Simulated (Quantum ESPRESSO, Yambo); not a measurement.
## One-shot and iterated GW across 7 crystals

Aim: the change of gap from eigenvalue and quasiparticle self-consistency over a set of crystals.

Gaps and energies not marked as measured are computed: Yambo 5.3.0, plane waves, norm-conserving files.

The database entry behind the starting cell differs from later determinations by our own check (an axis about 1.1 % short against later determinations), so it need not match the best structure at ambient conditions.

### Step 1. Method

Loops that did not settle are left out of this table. Each loop was run until the gap settled to 0.01 to 0.02 eV. evGW0 updates the levels in G alone, evGW those in G and W, QSGW levels and orbitals. Where a scheme ran at other bands or cutoff, its change from its own G0W0 step is added to the G0W0 column.

One of the inputs, for AlAs (honeycomb monolayer):

```
HF_and_locXC
gw0
dyson
ppa
em1d
rim_cut
rim_w
RandQpts= 3000000
RandGvec= 100 RL
CUTGeo= "slab z"
RandGvecW= 9 RL
EXXRLvcs= 100 Ry
VXCRLvcs= 400 Ry
Chimod= "HARTREE"
% BndsRnXp
 1 | 69 |
%
NGsBlkXp= 5.5 Ry
% LongDrXp
 1 | 1 | 0 |
%
% GbndRnge
 1 | 69 |
%
DysSolver= "n"
ExtendOut
PPAPntXp= 27.21138 eV
% QPkrange
 1 | 7 | 10 | 17 |
%
```

### Step 2. The crystals

```
                     crystal  space group  atoms     Å³/atom  start   mesh  bands  screening cutoff (eV)
  AlAs (honeycomb monolayer)         P3m1      2  a = 4.06 Å    PBE  6×6×1     69                   74.8
                RbCl (Pm-3m)        Pm-3m      2        30.5    LDA  4×4×4     97                  122.5
MoSeS (2H monolayer (Janus))         P3m1      3  a = 3.25 Å    PBE  6×6×1     76                   95.2
             CdS (Hawleyite)        F-43m      2        24.8    PBE  4×4×4    125                  163.3
                CdTe (F-43m)        F-43m      2        32.9    PBE  4×4×4    119                  149.7
        PtSe2 (1T monolayer)        P-3m1      3  a = 3.75 Å    PBE  6×6×1     84                   74.8
                 AlN (F-43m)        F-43m      2        10.4    PBE  4×4×4     90                  210.9
```

### Step 3. Gaps on the mesh

In eV.

```
                     crystal  start  G0W0  evGW0  evGW
  AlAs (honeycomb monolayer)   1.69  3.11   3.36  3.79
                RbCl (Pm-3m)   4.52  7.54   7.84  8.63
MoSeS (2H monolayer (Janus))   1.56  2.42   2.53  2.72
             CdS (Hawleyite)   1.14  2.13   2.25  2.55
                CdTe (F-43m)   0.87  1.65   1.74  1.91
        PtSe2 (1T monolayer)   1.67  2.71   2.92  3.13
                 AlN (F-43m)   3.32  4.49   4.66  5.10
```

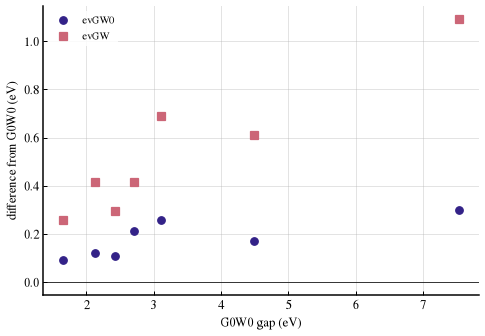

Each treatment against G0W0.

### Step 4. Differences

```
treatment  crystals  mean change from G0W0 (eV)  least   most  mean change (% of the gap)
    evGW0         7                       +0.18  +0.09  +0.30                          +6
     evGW         7                       +0.54  +0.26  +1.09                         +16
```

### Step 5. Results

```yaml
crystals: 7
nearest_to_g0w0: evGW0, +0.18 eV on average
farthest_from_g0w0: evGW, +0.54 eV on average
```

**Reading.** Against G0W0 the mean changes are +0.18 eV (evGW0) and +0.54 eV (evGW). Updating W usually weakens the screening, since the gap it sees is wider. Relative to its gap, AlAs (honeycomb monolayer) responds most to evGW: +0.69 eV on 3.11 eV. For evGW the change grows with the gap (correlation 0.94). Vertex terms are left out. For AlAs, CdS, CdTe, MoSeS, PtSe2 and RbCl: the many-body steps are scalar-relativistic: spin-orbit coupling is not in them. For PtSe2: with d states at the gap, one-shot GW leans hard on its start. For PtSe2: the runs have no spin polarisation. For a closed low-spin shell that is the natural state; where a d or f shell is open it is a constraint, and the gap is then not the crystal's own.

Measured cost of this study's runs, whether or not they are used above, on shared hosts:

| program | run | level | formula | atoms | k-mesh | cutoff | bands | screening cutoff | frequencies | hardware | runs | wall time |
| --- | --- | --- | --- | --- | --- | --- | --- | --- | --- | --- | --- | --- |
| Quantum ESPRESSO's pw.x | SCF | PBE | AlN | 2 | 8×8×8 | 72 Ry | – | – | – | 8 MPI ranks of Arm Neoverse V1 | 1 | 1.7 s |
| Quantum ESPRESSO's pw.x | bands at fixed density | PBE | AlN | 2 | – | 72 Ry | – | – | – | 8 MPI ranks of Arm Neoverse V1 | 1 | 1.3 s |
| Quantum ESPRESSO's pw.x | states at fixed density | PBE | AlN | 2 | 4×4×4 | 72 Ry | 51 | – | – | 8 MPI ranks of Arm Neoverse V1 | 1 | 1.2 s |
| Quantum ESPRESSO's pw.x | SCF | PBE | AlN; PtSe2; MoSeS | 2 to 3 | 9×9×1 to 8×8×8 | 72 Ry to 104 Ry | – | – | – | 8 MPI ranks of Arm Neoverse V2 | 3 | 1.5 to 31 s each |
| Quantum ESPRESSO's pw.x | bands at fixed density | PBE | AlN; PtSe2; MoSeS | 2 to 3 | – | 72 Ry to 104 Ry | – | – | – | 8 MPI ranks of Arm Neoverse V2 | 3 | 1.2 to 14 s each |
| Quantum ESPRESSO's pw.x | states at fixed density | PBE | AlN; PtSe2; MoSeS | 2 to 3 | 6×6×1 to 4×4×4 | 72 Ry to 104 Ry | 76 to 101 | – | – | 8 MPI ranks of Arm Neoverse V2 | 3 | 1.5 to 20 s each |
| Quantum ESPRESSO's pw.x | cell relaxation | PBE | PtSe2; MoSeS | 3 | 6×6×1 to 9×9×1 | 86 Ry | – | – | – | 8 MPI ranks of Arm Neoverse V2 | 2 | 2.2 to 3.2 min each |
| Quantum ESPRESSO's pw.x | cell relaxation | PBE | PtSe2 | 3 | 6×6×1 | 86 Ry | – | – | – | 8 MPI ranks of AMD EPYC 7R43 (Zen 3) | 1 | 2.9 min |
| Quantum ESPRESSO's pw.x | SCF | PBE | PtSe2 | 3 | 9×9×1 | 104 Ry | – | – | – | 8 MPI ranks of AMD EPYC 7R43 (Zen 3) | 1 | 42 s |
| Quantum ESPRESSO's pw.x | bands at fixed density | PBE | PtSe2 | 3 | – | 104 Ry | – | – | – | 8 MPI ranks of AMD EPYC 7R43 (Zen 3) | 1 | 16 s |
| Quantum ESPRESSO's pw.x | states at fixed density | PBE | PtSe2 | 3 | 6×6×1 | 104 Ry | 84 | – | – | 8 MPI ranks of AMD EPYC 7R43 (Zen 3) | 1 | 13 s |
| Quantum ESPRESSO's pw.x | SCF | PBE | CdTe; CdS; AlAs | 2 | 9×9×1 to 6×6×6 | 94 Ry to 100 Ry | – | – | – | 4 MPI ranks of Arm Neoverse V1 | 3 | 8.9 to 29 s each |
| Quantum ESPRESSO's pw.x | bands at fixed density | PBE | CdTe; CdS; AlAs | 2 | – | 94 Ry to 100 Ry | – | – | – | 4 MPI ranks of Arm Neoverse V1 | 3 | 7.7 to 18 s each |
| Quantum ESPRESSO's pw.x | states at fixed density | PBE | CdTe; CdS; AlAs | 2 | 6×6×1 to 4×4×4 | 94 Ry to 100 Ry | 69 to 125 | – | – | 4 MPI ranks of Arm Neoverse V1 | 3 | 14 to 32 s each |
| Quantum ESPRESSO's pw.x | SCF | LDA | RbCl | 2 | 6×6×6 | 48 Ry | – | – | – | 4 MPI ranks of Arm Neoverse V1 | 1 | 3.1 s |
| Quantum ESPRESSO's pw.x | bands at fixed density | LDA | RbCl | 2 | – | 48 Ry | – | – | – | 4 MPI ranks of Arm Neoverse V1 | 1 | 2.9 s |
| Quantum ESPRESSO's pw.x | states at fixed density | LDA | RbCl | 2 | 4×4×4 | 48 Ry | 97 | – | – | 4 MPI ranks of Arm Neoverse V1 | 1 | 6 s |
| Quantum ESPRESSO's pw.x | cell relaxation | PBE | AlAs | 2 | 9×9×1 | 84 Ry | – | – | – | 4 MPI ranks of Arm Neoverse V1 | 1 | 3.1 min |

Each time is that of one step. Some steps read the files of earlier runs, which need not all be listed here.

[Logs are printed without paths, hosts, clocks, repeated set-up lines and the standing remarks that a program may print on its own settings, such as how far it seeks lower states.]

[Left out beforehand: crystals with runaway screening, known faults of the files or negative or very small gaps, and measured values struck by readers.]

[Hosts, paths, dates, database ids (printed as entryN), source tags and the programs' standing remarks are cut or masked in the printed files.]

[This study's Quantum ESPRESSO runs used version 7.5.]
